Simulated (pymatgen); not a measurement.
# Which cubic lattice, and how large?

The plot shows the powder lines of a cubic crystal, for Cu Kα radiation (1.5418 Å). The first seven lines stand at 2θ = 21.74°, 30.94°, 38.13°, 44.32°, 49.88°, 64.47° and 77.44°. What is the lattice, and how long is the edge of its cell?

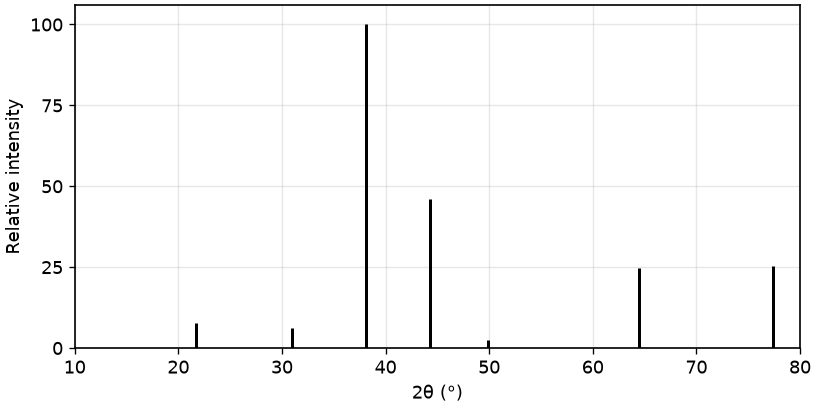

## Solution

For a cubic cell sin² θ = λ²(h² + k² + l²)/(4a²), so the values of sin² θ stand to each other as sums of three squares. Divided by the first they are whole numbers already:

```
2θ (°)   sin² θ  ratio to the first  whole number  hkl  a (Å)
 21.74  0.03556               1.000             1  100  4.088
 30.94  0.07115               2.001             2  110  4.087
 38.13  0.10669               3.000             3  111  4.088
 44.32  0.14228               4.001             4  200  4.088
 49.88  0.17780               5.000             5  210  4.088
 64.47  0.28451               8.000             8  220  4.088
 77.44  0.39127              11.002            11  311  4.088
```

The sums are 1, 2, 3, 4, 5, 8, 11. Lines such as (100), which mixes even and odd indices and has an odd sum, rule out both face and body centring, so the lattice is primitive. Each line then gives a = λ√(h² + k² + l²)/(2 sin θ); the mean is 4.088 Å. The lines were computed for ScAl₃ (space group Pm3̄m) with a = 4.088 Å. Lines under 2 % of the strongest are left out.

Measured cost: 1.4 s on 1 thread of Arm Neoverse V1, shared host (pymatgen, X-ray powder pattern, ScAl3).
